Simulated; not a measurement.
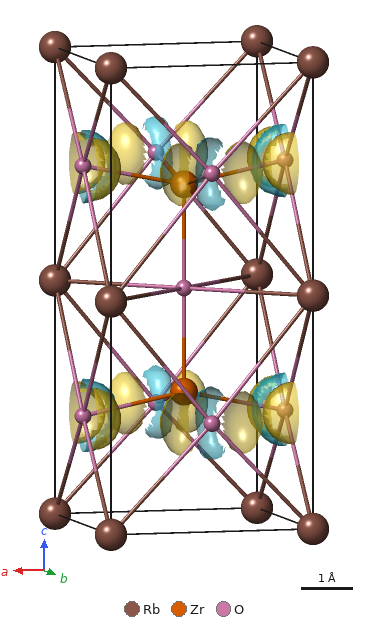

Rb$_{2}$Zr$_{2}$O$_{5}$. Density of the crystal less the densities of its Rb sublattice and of the rest (Zr and O), each computed alone with the atoms in place (the rest with spin, the Rb sublattice without): yellow surfaces at +0.04 and cyan ones at −0.04 e/Å³, in the conventional cell seen at an oblique angle (the regions close to the nuclei are left out). Cores are masked to 1.0 Å (Rb), 1.0 Å (Zr) and 0.6 Å (O).

Space group P4/mmm; the calculation finds a residual pressure of about −4 GPa at this fixed cell. The cell comes from a database of computed structures, not from a measurement.

All numbers below come from an electronic-structure code, DFT r2SCAN, scalar-relativistic, plane waves, PAW.

Core electrons are frozen (PAW), so the fields are smoothed inside the atomic spheres.

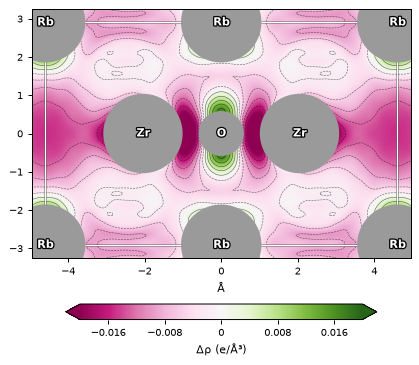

The same field as a map on the (11̄0) plane of the conventional cell, with grey discs over the atomic cores.

How does charge move when the Rb sublattice is put in?

Answer. Over the whole cell, outside the masked cores, the largest gain lies at the edge of the masked core of O, and the largest loss lies at the edge of the masked core of O. About 0.5 e is rearranged for each Rb atom. By Bader's partition Rb carries +0.82 e, so it gives electrons to the rest.

What is E(crystal) − E(Rb sublattice) − E(rest) for each Rb atom?

Answer. E(crystal) − E(Rb sublattice) − E(rest) is −4.6 eV for each Rb atom (negative: bound). The references are the frozen sublattices, not the elements, so this isn't a formation energy. A moment in a sublattice run without spin would make it less negative.

Run times: 48 s (whole crystal), 69 s (the rest) and 9.9 s (sublattice Rb), on 2 threads of Arm Neoverse V1 (shared host).
